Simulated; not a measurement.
# Geometry relaxation of Si2H7Cl (part 1 of 2)

The run: geometry relaxation of Si2H7Cl. Method and program: RKS PBE-D4/def2-SVP.

Figures and captions count atoms from 1; the log counts them from 0 in places.

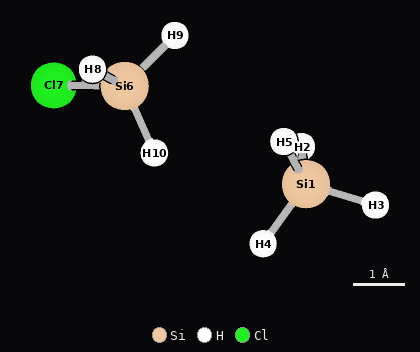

*The input geometry (ball-and-stick view, seen at a tilt; atoms are numbered from 1 in the order of the input).*

**Input file**
```yaml
crystal:
  periodic: [false, false, false]
  atoms:
    - {symbol: Si, position_ang: [-0.058200, 0.080400, -2.279100]}
    - {symbol: H, position_ang: [-1.110100, 0.479000, -1.346100]}
    - {symbol: H, position_ang: [-0.497100, 0.338600, -3.648400]}
    - {symbol: H, position_ang: [0.221500, -1.345500, -2.123600]}
    - {symbol: H, position_ang: [1.153600, 0.846800, -1.998700]}
    - {symbol: Si, position_ang: [0.099200, -0.026100, 2.165800]}
    - {symbol: Cl, position_ang: [-0.541300, -0.875600, 3.871900]}
    - {symbol: H, position_ang: [1.529600, 0.227700, 2.300300]}
    - {symbol: H, position_ang: [-0.630400, 1.224700, 1.987600]}
    - {symbol: H, position_ang: [-0.166700, -0.950000, 1.070400]}
basis:
  gaussian: {orbitals: def2-SVP}
hamiltonian: {xc: pbe, dispersion: d4}
relax: {f_tol: 0.03, max_steps: 250}
```

Machine: 4 threads of Intel Xeon, 31 GiB of memory available, shared host.

Run as:
```bash
dft run in.yaml --threads 4 --pin off --events-out ev --progress --plain --max-ram 9574MiB
```

**The program's output**
```
Functional definition: PBE
  name "PBE"
  cite "Perdew, Burke & Ernzerhof, Phys. Rev. Lett. 77, 3865 (1996) doi:10.1103/PhysRevLett.77.3865"
  parent pbe
  parameter kappa = 0.804
  parameter beta = 0.06672455060314922
  exchange = pbe_x(kappa = kappa, mu = beta*pi^2/3)
  correlation = pbe_c(beta = beta)
993 factors; their error is unknown
mean field evaluation 1: about -28368.1361 eV, gradient 1.7e1 eV
mean field evaluation 2: about -28369.1025 eV, gradient 7.9e0 eV
mean field evaluation 4: about -28369.3396 eV, gradient 5.7e-1 eV
mean field evaluation 8: about -28369.2618 eV, gradient 9.3e-3 eV
mean field -28369.26182284 eV, -1042.5511426132 hartree, gradient 3.6e-5 eV, S^2 0.000000; 0 other end points of the search recorded, 0 dependent functions left out
the calculation of the forces begins
reference -28369.26186225 eV, -1042.5511440614 hartree; 26, 26 occupied and 63, 63 virtual orbitals, 993 factors
relax step   1: F+E_penalty+E_count = -28369.41425108 eV  Δ(F+E_penalty+E_count) = +0.000e0 eV  max|allowed force component| = 1.318e0 eV/Å  Δτ_max = 0.0000 Å  (22 SCF iters, accepted)
these checks for a lower state are left out or cut short: starts, cluster_reference, orbital_swaps, neighbouring_geometries, increment
993 factors; their error is unknown
mean field evaluation 16: about -28369.4191 eV, gradient 1.2e-1 eV
mean field -28369.41911927 eV, -1042.5569231501 hartree, gradient 9.7e-6 eV, S^2 0.000000; 0 other end points of the search recorded, 0 dependent functions left out
[... from here on the field's lines of each further geometry are left out, up to the last ...]
relax step   2: F+E_penalty+E_count = -28369.57438322 eV  Δ(F+E_penalty+E_count) = -1.601e-1 eV  max|allowed force component| = 2.082e-1 eV/Å  Δτ_max = 0.1015 Å  (25 SCF iters, accepted)
relax step   3: F+E_penalty+E_count = -28369.58889487 eV  Δ(F+E_penalty+E_count) = -1.451e-2 eV  max|allowed force component| = 7.398e-2 eV/Å  Δτ_max = 0.0517 Å  (27 SCF iters, accepted)
relax step   4: F+E_penalty+E_count = -28369.58972326 eV  Δ(F+E_penalty+E_count) = -8.284e-4 eV  max|allowed force component| = 1.999e-2 eV/Å  Δτ_max = 0.0159 Å  (19 SCF iters, accepted)
relax step   5: F+E_penalty+E_count = -28369.59149462 eV  Δ(F+E_penalty+E_count) = -1.771e-3 eV  max|allowed force component| = 6.138e-2 eV/Å  Δτ_max = 0.0495 Å  (25 SCF iters, accepted)
relax step   6: F+E_penalty+E_count = -28369.59582425 eV  Δ(F+E_penalty+E_count) = -4.330e-3 eV  max|allowed force component| = 2.311e-1 eV/Å  Δτ_max = 0.1951 Å  (25 SCF iters, accepted)
relax step   7: F+E_penalty+E_count = -28369.60019226 eV  Δ(F+E_penalty+E_count) = -4.368e-3 eV  max|allowed force component| = 1.814e-1 eV/Å  Δτ_max = 0.0757 Å  (25 SCF iters, accepted)
relax step   8: F+E_penalty+E_count = -28369.60772350 eV  Δ(F+E_penalty+E_count) = -7.531e-3 eV  max|allowed force component| = 2.109e-1 eV/Å  Δτ_max = 0.1949 Å  (24 SCF iters, accepted)
relax step   9: F+E_penalty+E_count = -28369.61055828 eV  Δ(F+E_penalty+E_count) = -2.835e-3 eV  max|allowed force component| = 2.064e-1 eV/Å  Δτ_max = 0.1166 Å  (25 SCF iters, accepted)
relax step  10: F+E_penalty+E_count = -28369.61340400 eV  Δ(F+E_penalty+E_count) = -2.846e-3 eV  max|allowed force component| = 1.489e-1 eV/Å  Δτ_max = 0.0894 Å  (25 SCF iters, accepted)
relax step  11: F+E_penalty+E_count = -28369.61786150 eV  Δ(F+E_penalty+E_count) = -4.458e-3 eV  max|allowed force component| = 1.791e-2 eV/Å  Δτ_max = 0.0789 Å  (25 SCF iters, accepted)
relax step  12: F+E_penalty+E_count = -28369.62042198 eV  Δ(F+E_penalty+E_count) = -2.560e-3 eV  max|allowed force component| = 6.290e-2 eV/Å  Δτ_max = 0.1017 Å  (24 SCF iters, accepted)
relax step  13: F+E_penalty+E_count = -28369.62128438 eV  Δ(F+E_penalty+E_count) = -8.624e-4 eV  max|allowed force component| = 1.431e-1 eV/Å  Δτ_max = 0.0985 Å  (25 SCF iters, accepted)
relax step  14: F+E_penalty+E_count = -28369.62274387 eV  Δ(F+E_penalty+E_count) = -1.459e-3 eV  max|allowed force component| = 8.093e-2 eV/Å  Δτ_max = 0.0263 Å  (26 SCF iters, accepted)
relax step  15: F+E_penalty+E_count = -28369.62382347 eV  Δ(F+E_penalty+E_count) = -1.080e-3 eV  max|allowed force component| = 1.858e-2 eV/Å  Δτ_max = 0.0368 Å  (26 SCF iters, accepted)
the calculation of the forces begins
reference -28369.45048126 eV, -1042.5580756820 hartree; 26, 26 occupied and 63, 63 virtual orbitals, 993 factors
relax step  16: F+E_penalty+E_count = -28369.62441910 eV  Δ(F+E_penalty+E_count) = -5.956e-4 eV  max|allowed force component| = 1.866e-2 eV/Å  Δτ_max = 0.0591 Å  (25 SCF iters, accepted)
993 factors; their error is unknown
mean field evaluation 128: about -28369.4504 eV, gradient 1.2e-2 eV
```

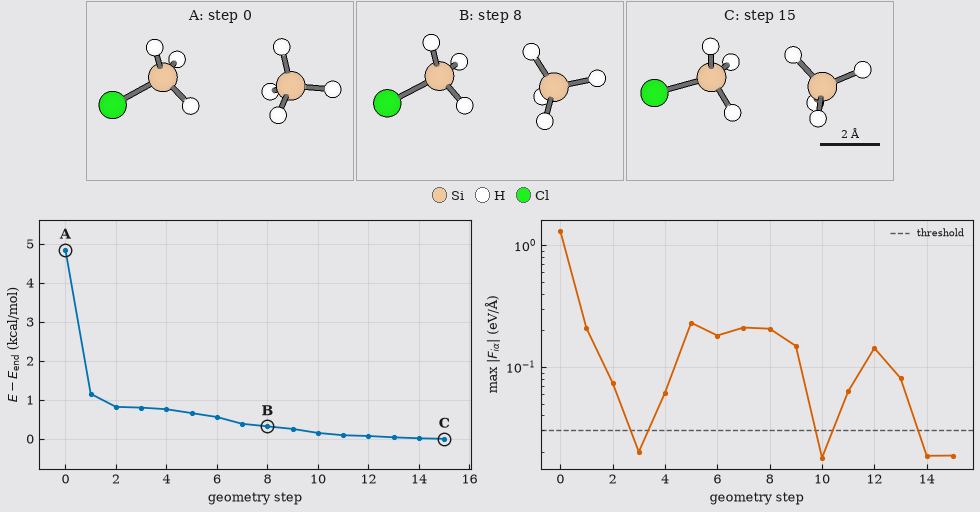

*Frames of the relaxation (ball-and-stick view, seen at a tilt) above the curves, on which the letters mark them (the first geometry is step 0 here and step 1 in the log).*

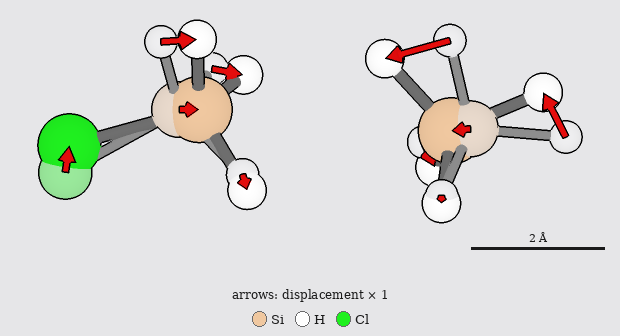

*Start (faint) and end (solid) with the displacements as red arrows, at true length (ball-and-stick view, seen at a tilt). The two geometries are laid on each other by the best rigid fit.*

H5 moves most after the best rigid fit: 1.07 Å. Largest moves by element: H 1.07 Å, Cl 0.42 Å, Si 0.31 Å. Distances before and after: Si6–Cl7 2.011 → 2.081 Å, Si1–H5 1.461 → 1.506 Å, Si1–H2 1.461 → 1.502 Å. The energy falls by 4.85 kcal/mol in 15 geometry steps. The largest force component goes from 1.3 to 0.019 eV/Å. (Atoms are counted from 1 in the order of the input.)

```
mean field -28369.45044371 eV, -1042.5580743022 hartree, gradient 6.2e-6 eV, S^2 0.000000; 1 other end points of the search recorded, 0 dependent functions left out
the calculation of the forces begins
reference -28369.45048126 eV, -1042.5580756820 hartree; 26, 26 occupied and 63, 63 virtual orbitals, 993 factors
Total energy: -28369.62445665 eV, -1042.5644691598 hartree
Atom 0 at    -0.131980     0.066892    -1.979738 Å, force    -0.000119     0.000080    -0.012419 eV/Å
Atom 1 at    -1.529238     0.308359    -1.484421 Å, force     0.002573     0.001100     0.004263 eV/Å
Atom 2 at     0.058733     0.741226    -3.308695 Å, force     0.001683     0.002730     0.003589 eV/Å
Atom 3 at     0.109342    -1.408575    -2.118752 Å, force     0.003072    -0.002594     0.004233 eV/Å
Atom 4 at     0.852021     0.640672    -0.993980 Å, force    -0.006743    -0.000978    -0.000261 eV/Å
Atom 5 at     0.153930    -0.034932     1.857043 Å, force     0.001514     0.002847     0.006241 eV/Å
Atom 6 at    -0.254451    -0.563472     3.828314 Å, force    -0.002760    -0.004255     0.018657 eV/Å
Atom 7 at     1.618609     0.264112     1.729677 Å, force    -0.009782     0.001730    -0.009851 eV/Å
Atom 8 at    -0.660688     1.173518     1.501372 Å, force     0.010642    -0.006915    -0.007427 eV/Å
Atom 9 at    -0.216178    -1.187802     0.969279 Å, force    -0.000080     0.006253    -0.007027 eV/Å
Dipole moment:     0.045507     0.066270    -0.291387 e Å
```

**Trajectory as extended XYZ (Å, eV, eV/Å), 16 frames, from step=1 to step=16**
```
10
Properties=species:S:1:pos:R:3:forces:R:3 step=1 energy=-28369.41425
Si   -0.0582    0.0804   -2.2791   -0.0221  -0.0354  -0.0042
H    -1.1101    0.4790   -1.3461   -0.5702   0.2181   0.5105
H    -0.4971    0.3386   -3.6484   -0.2336   0.1598  -0.7455
H     0.2215   -1.3455   -2.1236    0.1499  -0.7677   0.1039
H     1.1536    0.8468   -1.9987    0.6711   0.4250   0.1650
Si    0.0992   -0.0261    2.1658    0.1513   0.2399  -0.3561
Cl   -0.5413   -0.8756    3.8719   -0.4991  -0.6723   1.3179
H     1.5296    0.2277    2.3003    0.7983   0.1800  -0.0548
H    -0.6304    1.2247    1.9876   -0.3471   0.7028  -0.2271
H    -0.1667   -0.9500    1.0704   -0.0985  -0.4501  -0.7095
10
Properties=species:S:1:pos:R:3:forces:R:3 step=2 energy=-28369.57438
Si   -0.0586    0.0768   -2.2215   -0.0119  -0.0082  -0.0030
H    -1.1327    0.4856   -1.2720   -0.1608   0.0640   0.1328
H    -0.5001    0.3477   -3.6192   -0.0585   0.0416  -0.2006
H     0.2250   -1.3773   -2.0580    0.0356  -0.2082   0.0275
H     1.1777    0.8576   -1.9306    0.1867   0.1147   0.0579
Si    0.0926   -0.0302    2.1270   -0.0447  -0.0570   0.1271
Cl   -0.5745   -0.9185    3.8977    0.0710   0.0976  -0.1855
H     1.5536    0.2482    2.2110    0.1990   0.0038   0.0996
H    -0.6283    1.2516    1.8897   -0.1485   0.1520   0.0467
H    -0.1545   -0.9414    0.9760   -0.0678  -0.2003  -0.1024
10
Properties=species:S:1:pos:R:3:forces:R:3 step=3 energy=-28369.58890
Si   -0.0596    0.0763   -2.1916   -0.0083  -0.0028  -0.0060
H    -1.1456    0.4908   -1.2394   -0.0064   0.0057  -0.0071
H    -0.4984    0.3505   -3.6022    0.0090   0.0035   0.0008
H     0.2235   -1.3898   -2.0253   -0.0069   0.0011   0.0029
H     1.1874    0.8610   -1.8915    0.0008  -0.0019   0.0148
Si    0.0992   -0.0227    2.0817   -0.0270  -0.0382   0.0740
Cl   -0.5669   -0.9046    3.8485    0.0157   0.0200  -0.0355
H     1.5713    0.2466    2.2020   -0.0156   0.0097  -0.0243
H    -0.6492    1.2615    1.8713    0.0189  -0.0154  -0.0240
H    -0.1615   -0.9695    0.9467    0.0197   0.0183   0.0044
10
Properties=species:S:1:pos:R:3:forces:R:3 step=4 energy=-28369.58972
Si   -0.0610    0.0766   -2.1827   -0.0044   0.0001  -0.0005
H    -1.1503    0.4933   -1.2348   -0.0048   0.0032  -0.0108
H    -0.4937    0.3519   -3.5951    0.0112   0.0030   0.0026
H     0.2195   -1.3901   -2.0150   -0.0091   0.0048   0.0011
H     1.1861    0.8594   -1.8762   -0.0053  -0.0055   0.0112
Si    0.0992   -0.0250    2.0760   -0.0060  -0.0110   0.0200
Cl   -0.5673   -0.9032    3.8421    0.0097   0.0115  -0.0159
H     1.5702    0.2496    2.1903   -0.0031   0.0044  -0.0037
H    -0.6471    1.2580    1.8559    0.0025  -0.0083  -0.0096
H    -0.1556   -0.9706    0.9395    0.0092  -0.0023   0.0055
```

The run behind this (10 atoms in its input) needed 7.5 s of wall time on 4 threads of Intel Xeon 6975P-C. The machine was shared, and the program was a development build.
